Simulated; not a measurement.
# S_O in TiO2 (I4_1/amd), charge −1, part 2 of 3

Aim: the structure, spin and electronic states of S_O in TiO2 (I4_1/amd) with charge −1. The model is a cell of 48 host atoms with 1 O taken out and 1 S put in.

Plane-wave PAW DFT, PBEsol; relaxation and single points of a defect supercell at fixed charge in a uniform background.

So far: Starting point; Geometry, PBEsol.

## (2) Geometry, PBEsol (continued)

Level of this step: plane-wave PAW DFT, PBEsol; relaxation of all atoms of a defect supercell at fixed charge in a uniform background.

Relaxation path:

| step | energy less that of the first step (eV) | largest force component (eV/Å) |
| --- | --- | --- |
| 1 | 0.0000 | 8.4477 |
| 2 | -2.7099 | 1.2838 |
| 3 | -2.9446 | 1.4287 |
| 4 | -3.3851 | 0.4849 |
| 5 | -3.6158 | 0.4510 |
| 6 | -3.7850 | 0.3167 |
| 7 | -3.8629 | 0.1580 |
| 8 | -3.8862 | 0.0876 |
| 9 | -3.8909 | 0.0455 |
| 10 | -3.8919 | 0.0197 |
| 11 | -3.8919 | 0.0197 |

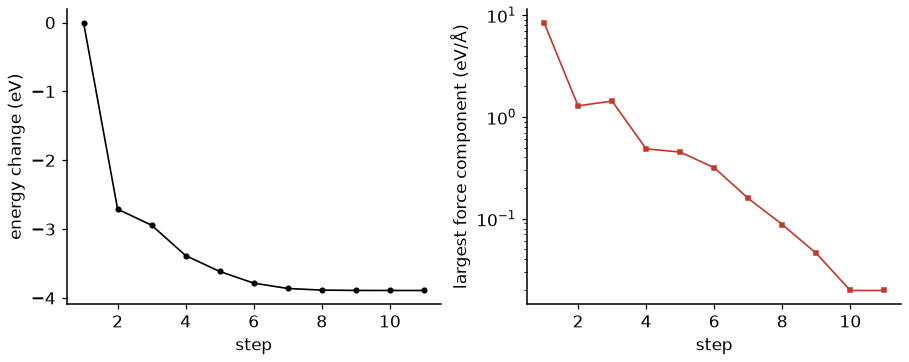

Energy and largest force along the relaxation.

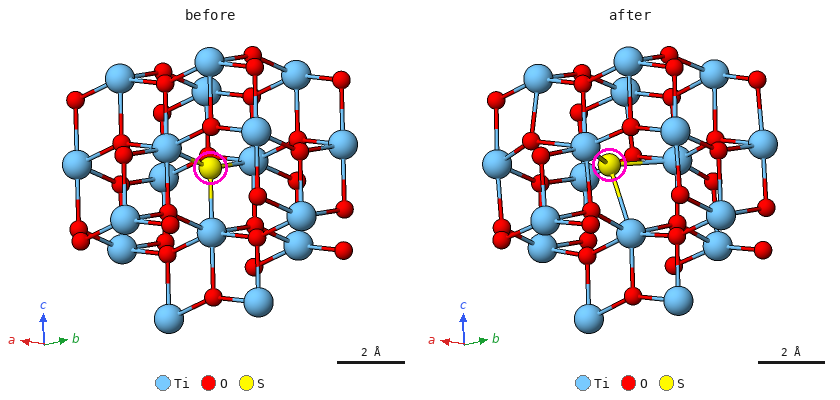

Before and after: the atoms that start within 5 Å of the centre. S29, which moves most, is ringed if it is among them.

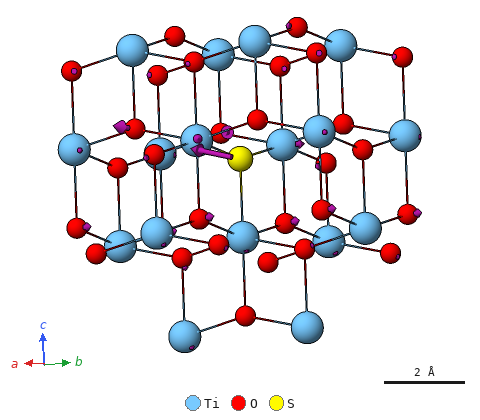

Displacements in the relaxation from the typed sites near the centre, exaggerated, the mean shift taken out; the longest in the cell stands for 0.86 Å.

The atoms that moved most (Å, from the sites as typed, ahead of the random displacement, the mean shift of all atoms taken out):

| atom | dx | dy | dz | length |
| --- | --- | --- | --- | --- |
| S29 | -0.001 | -0.836 | 0.196 | 0.858 |
| O10 | -0.344 | -0.082 | 0.035 | 0.356 |
| O34 | 0.343 | -0.081 | 0.034 | 0.354 |
| O17 | 0.000 | -0.260 | -0.044 | 0.264 |
| Ti2 | -0.126 | 0.100 | 0.006 | 0.161 |
| O36 | -0.004 | 0.159 | 0.020 | 0.160 |
| Ti26 | 0.125 | 0.100 | 0.006 | 0.160 |
| O12 | 0.003 | 0.157 | 0.020 | 0.159 |

The largest force component ends at 0.0197 eV/Å, within the tolerance of 0.02 eV/Å. The energy fell by 3.89 eV, counted from the randomly displaced start.

Neighbours of S29 at the end:

| atom | distance (Å) |
| --- | --- |
| Ti26 | 2.228 |
| Ti2 | 2.228 |
| Ti27 | 2.388 |
| O34 | 2.582 |
| O10 | 2.582 |
| O12 | 2.756 |
| O36 | 2.756 |
| O31 | 2.858 |

## (3) Levels and charges at this geometry

Defect states can disperse in a cell of this size, so the energy is taken again at a 2×2×2 shifted mesh, on the relaxed structure. This run also reports how far each state near the gap is spread, and the spin density at the nuclei.

The sampling is now a 2×2×2 shifted mesh.

Input file qm1_M1.point/input.yaml:

```yaml
crystal:
  checkpoint: "../qm1_M1.relax.run"
  host: checkpoint
total_charge: -1
basis:
  ecutwfc: 420
  xc_grid: 2
hamiltonian:
  xc: pbesol
kpoints:
  mp_grid: { grid: [2, 2, 2], shift: [0.5, 0.5, 0.5] }
magnetization:
  spin_polarized: true
  initial_magnetization: 1
  spin_locking: { lock_magnetization: hard }
scf:
  occupations: { method: fermi_dirac, width: 0.01 }
  max_iter: 60
output:
  forces: true
  eigenvalues: true
  charged_corrections:
    epsilon: [6.85, 6.85, 6.28]
    static_epsilon: [61.3, 61.3, 29.32]
    defect_position: [0.5, 0.25, 0.457152]
  eigenstates: { localisation: true }
  populations: true
  efg: {}
  band_densities: [{ bands: [v1, v1] }, { bands: [c1, c1] }]
  write_density: true
  write_potential: true
  volumetric_format: npy
  elf: true
checkpoint:
  read: "../qm1_M1.relax.run"
  write: "../qm1_M1.point.run"
  compress: false
  write_wavefunctions: false
  write_every: 100000
```

Command:

```console
> dft run input.yaml --threads 2 --pin off --max-ram 3768MiB --backend cpu --events-out ev --progress --plain --runs-dir out
```

Numbers of over 12 decimals in the logs are rounded to 6 here.

Output:

```text
[...]
crystal.checkpoint: the structure is that of <dir>, a `relax` run, at its step 11: its result, under pbesol at a charge of -1 e; 48 atoms read, 0 with a starting moment; crystal.structure_sha256 for this input is
[...]
Crystal: 48 atoms, lattice volume = 543.057 Å³
Basis set: ecut = 420 eV, 10615 PW (Γ), exchange–correlation on 108×108×128 points (8 copies of the dense FFT grid, shifted against one another)
Bands: 241, of which v1, the nominal top of the filled ones, is band 193 counted from 1 (192 counted from 0)
Symmetry: 1 space group operations
[...]
k-points: 4 of 8 (time reversal used)
[...]
Starting moments: Σ|m| = 1 μB on 48 of 48 sites; this step starts from the density that it was given
[...]
SCF iter  15: F=-57909.534692 eV  HF=-57909.534692 eV  |F-HF|=4.07e-10  |Δ(HF+E_count)|=  4.66e-10  Δρ=3.10e-7 (↑3.10e-7 ↓2.04e-7)  dr2=1.48e-9  dr2_m=6.51e-11  M=1.000 μB ∫|m|=1.136 μB  ethr=5.65e-12  ⟨swp⟩=6.0  Hψ=8390  notcnv=0
SCF 1 converged in 15 iterations: F = -57909.534692 eV  dr2 = 1.48e-9
[...]
SCF converged after 15 iterations
Stability checked in part: among states of this total moment the steps that led to this state did not find it unstable. No probe was made; neither looks for a lower state of another moment (fixed_total_moment; see scf.lower_state_search)
Magnetization: 1.0000 μB (193.0000 up, 192.0000 down)
Absolute magnetization: 1.1316 μB (∫|ρ↑−ρ↓|, with the PAW one-centre terms)
[...]
Per-site moments (μB) at R_I (Å): [(0.066849, 0.793142), (0.012494, 0.751705), (0.052344, 0.783854), [... 45 left out ...]
Free energy (F): -57909.534692 eV
[...]
Internal energy: -57909.533037 eV  (E = F + TS)
E sigma→0 (E₀):  -57909.533864 eV
Entropy (-TS):   -0.001655 eV (-0.034 meV/atom)
Fermi energy:    10.343170 (↑ 10.343205, ↓ 9.222951) eV
[...]
--- Forces (eV/Å), atoms counted from 1 ---
  atom   1  Ti    -0.00341127     0.10504854    -0.03872284
  atom   2  Ti    -0.13505926     0.08095341     0.60467382
  [... 5 atoms left out ...]
  atom   8  O     -0.07510348     0.04264918     0.13869494
  [... 3 atoms left out ...]
  atom  12  O      0.00989500     0.03366893    -0.22618586
  [... 9 atoms left out ...]
  atom  22  O      0.10161183    -0.16718008    -0.03629470
  [... 3 atoms left out ...]
  atom  26  Ti     0.13714380     0.08394558     0.60217165
  atom  27  Ti    -0.00203432     0.06913172    -0.19179528
  [... 1 atom left out ...]
  atom  29  S      0.00356198    -0.22776875    -0.19363807
  [... 6 atoms left out ...]
  atom  36  O     -0.01542583     0.02983759    -0.22248191
  [... 6 atoms left out ...]
  atom  43  O      0.01171685     0.07677517    -0.00019824
  [... 2 atoms left out ...]
  atom  46  O     -0.10089020    -0.17033473    -0.03494769
  [... 2 atoms left out ...]
  max |Σ_I F_I| component: 5.42e-6 eV/Å
--- PAW observables at the nuclei: V_zz in 10²¹ V/m², potentials from the cell's mean, atoms counted from 1 ---
  [... 2 lines on atoms farther from the defect left out ...]
  atom   2  Ti V_zz =    -3.176609   η = 0.8322   by run symmetry: allowed
            electrostatic potential = -2526.526266 V   contact ρ = 56645.833671 e/Å³   contact ρ_s (e/Å³): all electrons -0.012977, valence +0.023761
  [... 10 lines on atoms farther from the defect left out ...]
  atom   8  O  V_zz =    +2.045746   η = 0.5736   by run symmetry: allowed
[...]
atom  12  O  V_zz =    +2.888871   η = 0.5171   by run symmetry: allowed
[...]
atom  22  O  V_zz =    -0.922259   η = 0.9755   by run symmetry: allowed
[...]
atom  26  Ti V_zz =    -3.156434   η = 0.8310   by run symmetry: allowed
[...]
atom  27  Ti V_zz =    +3.288218   η = 0.7992   by run symmetry: allowed
[...]
atom  29  S  V_zz =    -2.644885   η = 0.0564   by run symmetry: allowed
[...]
atom  36  O  V_zz =    +2.890929   η = 0.5153   by run symmetry: allowed
[...]
atom  43  O  V_zz =    +1.482744   η = 0.9379   by run symmetry: allowed
[...]
atom  46  O  V_zz =    -0.922432   η = 0.9767   by run symmetry: allowed
[...]
F Makov-Payne    = n/a  (the rows are of the electrons' constant alone; dft place-levels tells what screens the charge)
[...]
--- Band table (eV; the first three rows and the last of 8) ---
[...]
[... further k-points left out ...]
--- Löwdin populations: 48 sites ---
  site symbol       q [e]    m [muB]
     0     Ti     10.7104     0.1009
     1     Ti     10.8514     0.0204
  [... 5 atoms left out ...]
     7      O      6.6426    -0.0044
  [... 3 atoms left out ...]
    11      O      6.6443    -0.0033
  [... 9 atoms left out ...]
    21      O      6.6287    -0.0010
  [... 3 atoms left out ...]
    25     Ti     10.8513     0.0205
    26     Ti     10.7922     0.0750
  [... 1 atom left out ...]
    28      S      6.2559    -0.0018
  [... 6 atoms left out ...]
    35      O      6.6444    -0.0034
  [... 6 atoms left out ...]
    42      O      6.6454    -0.0013
  [... 2 atoms left out ...]
    45      O      6.6288    -0.0010
  [... 2 atoms left out ...]
  spilling = 0.003610 (of n_electrons = 385.000000)
--- Band densities, each state counted as filled ---
  window                                       electrons  max residual (eV)  cut levels
  bands: [v1, v1]                    1.000000 + 1.000000             5.9e-5           0
  bands: [c1, c1]                    1.000000 + 1.000000             5.9e-5           0
```

It took 4.6 min on 2 threads of Arm Neoverse V1, shared host; peak memory 1.9 GiB.

The column dr2 measures how far the density is from self-consistency, as an energy; F and HF (Harris–Foulkes) agree once it is small.

Under PBEsol at a 2×2×2 shifted mesh the largest force component on this structure is 0.60 eV/Å, so it isn't at rest in these settings.

From eigenstates.tsv, first k-point; energies on the run's zero. The participation number counts the atoms that a state is spread over, of 48; bands count from 0.

| spin | band | energy (eV) | occupation | participation | largest share on | share |
| --- | --- | --- | --- | --- | --- | --- |
| down | 186 | 7.114 | 1.00 | 24.9 | O35 | 0.11 |
| down | 187 | 7.237 | 1.00 | 28.2 | O35 | 0.06 |
| down | 188 | 7.314 | 1.00 | 27.3 | O45 | 0.07 |
| down | 189 | 7.736 | 1.00 | 9.0 | S29 | 0.26 |
| down | 190 | 7.928 | 1.00 | 5.2 | S29 | 0.41 |
| down | 191 | 8.015 | 1.00 | 4.8 | S29 | 0.43 |
| down | 192 | 10.431 | 0.00 | 22.2 | Ti16 | 0.08 |
| down | 193 | 10.499 | 0.00 | 17.9 | Ti27 | 0.11 |
| down | 194 | 10.618 | 0.00 | 22.7 | Ti2 | 0.08 |
| down | 195 | 10.669 | 0.00 | 19.4 | Ti1 | 0.09 |
| down | 196 | 10.688 | 0.00 | 17.9 | Ti26 | 0.12 |
| up | 187 | 7.235 | 1.00 | 28.4 | O35 | 0.06 |
| up | 188 | 7.311 | 1.00 | 27.5 | O45 | 0.07 |
| up | 189 | 7.733 | 1.00 | 9.1 | S29 | 0.26 |
| up | 190 | 7.925 | 1.00 | 5.3 | S29 | 0.41 |
| up | 191 | 8.012 | 1.00 | 4.9 | S29 | 0.43 |
| up | 192 | 10.298 | 0.99 | 20.9 | Ti13 | 0.08 |
| up | 193 | 10.391 | 0.01 | 17.5 | Ti40 | 0.09 |
| up | 194 | 10.497 | 0.00 | 16.0 | Ti13 | 0.11 |
| up | 195 | 10.590 | 0.00 | 16.5 | Ti26 | 0.12 |
| up | 196 | 10.631 | 0.00 | 17.3 | Ti26 | 0.11 |
| up | 197 | 10.695 | 0.00 | 17.4 | Ti15 | 0.13 |

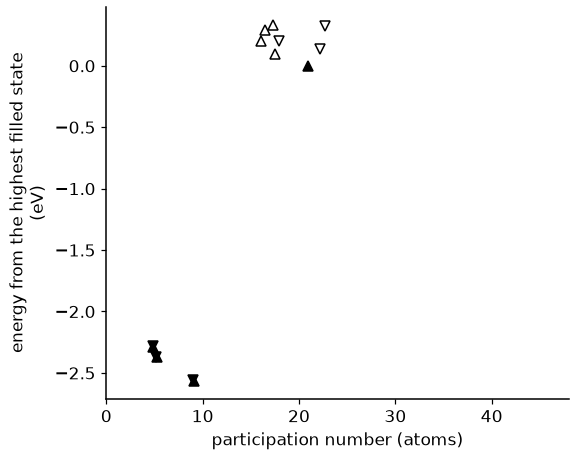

States next to the filling edge at the first k-point: energy against spread. Filled marks are occupied, open marks empty; triangles up and down are the spins.

Under PBEsol at the first k-point of a 2×2×2 shifted mesh, the highest filled state is spin up, spread over 21 of 48 atoms, and the lowest empty one, 0.09 eV above it, is spin up, spread over 18 of 48 atoms.

Löwdin populations of the atoms near the centre, and their excess over far atoms of the same element, which can also hold differences between inequivalent host sites (the log counts sites from 0):

| atom | distance from the centre (Å) | electrons | excess |
| --- | --- | --- | --- |
| S29 | 0.86 | 6.256 | - |
| Ti27 | 2.03 | 10.792 | 0.081 |
| Ti2 | 2.06 | 10.851 | 0.140 |
| Ti26 | 2.06 | 10.851 | 0.140 |
| O36 | 2.44 | 6.644 | 0.010 |
| O12 | 2.44 | 6.644 | 0.010 |
| O22 | 2.76 | 6.629 | -0.006 |
| O46 | 2.76 | 6.629 | -0.006 |

The largest moments in the atoms' spheres: Ti13 0.07, Ti37 0.07, Ti1 0.07, Ti25 0.06, Ti3 0.05, Ti27 0.05 μB.

Isotropic hyperfine couplings from the contact spin densities (Fermi contact term with core polarisation, no dipolar part), the largest:

| atom | isotope | distance from the centre (Å) | contact spin density (e/Å³) | A (MHz) |
| --- | --- | --- | --- | --- |
| Ti13 | 47Ti | 6.10 | -0.0991 | 3.7 |
| Ti1 | 47Ti | 6.05 | -0.0918 | 3.4 |
| Ti37 | 47Ti | 4.77 | -0.0914 | 3.4 |
| Ti25 | 47Ti | 4.79 | -0.0875 | 3.3 |
| Ti3 | 47Ti | 4.28 | -0.0683 | 2.6 |
| Ti15 | 47Ti | 5.67 | -0.0656 | 2.5 |
| Ti16 | 47Ti | 3.87 | -0.0653 | 2.4 |
| Ti40 | 47Ti | 3.88 | -0.0653 | 2.4 |
| Ti4 | 47Ti | 3.89 | -0.0633 | 2.4 |
| Ti28 | 47Ti | 3.89 | -0.0630 | 2.4 |

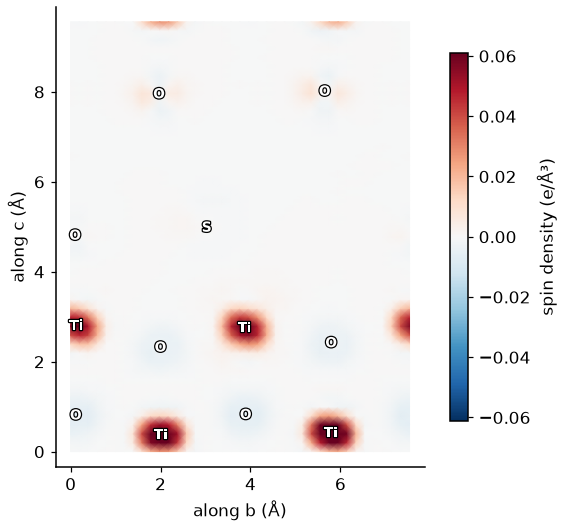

Spin density in the bc plane at fractional x = 0.500, through the centre, with atoms of Ti and S and O within 0.45 Å of it.

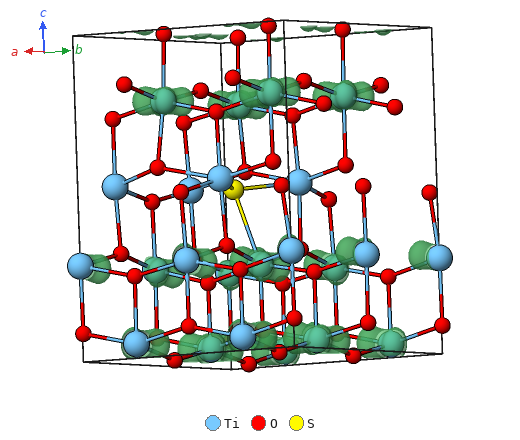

Surface of spin density = 0.018 e/Å³, which holds about 50 % of the integral of its size.

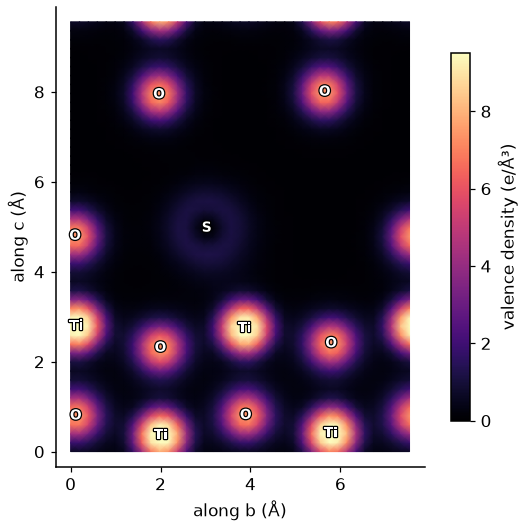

Valence density in the bc plane at fractional x = 0.500, through the centre, with atoms of Ti and S and O within 0.45 Å of it. It is the smooth field of the valence electrons, not physical close to the nuclei.

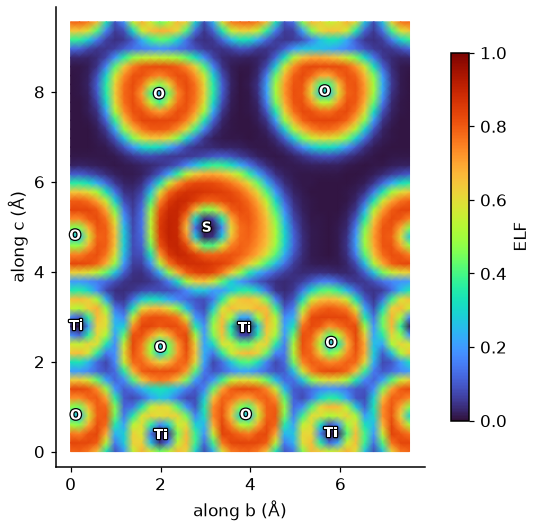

ELF in the bc plane at fractional x = 0.500, through the centre, with atoms of Ti and S and O within 0.45 Å of it. It is the smooth field of the valence electrons, not physical close to the nuclei.

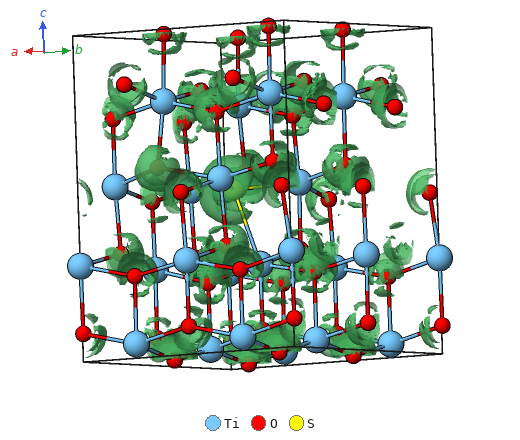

Surface of ELF = 0.82.

(Continued in part 3 of 3.)

[Logs are printed without paths, hosts, clocks, repeated set-up lines and the standing remarks that a program may print on its own settings, such as how far it seeks lower states.]

[Hosts, paths, dates, database ids (printed as entryN), source tags and the programs' standing remarks are cut or masked in the printed files.]

[A defect's name tells the site on which it was built; relaxed atoms can leave that site.]

[For some hosts the program warned that the k-mesh of the response run may be too coarse for force constants and the static dielectric constant; such warnings are not shown here.]
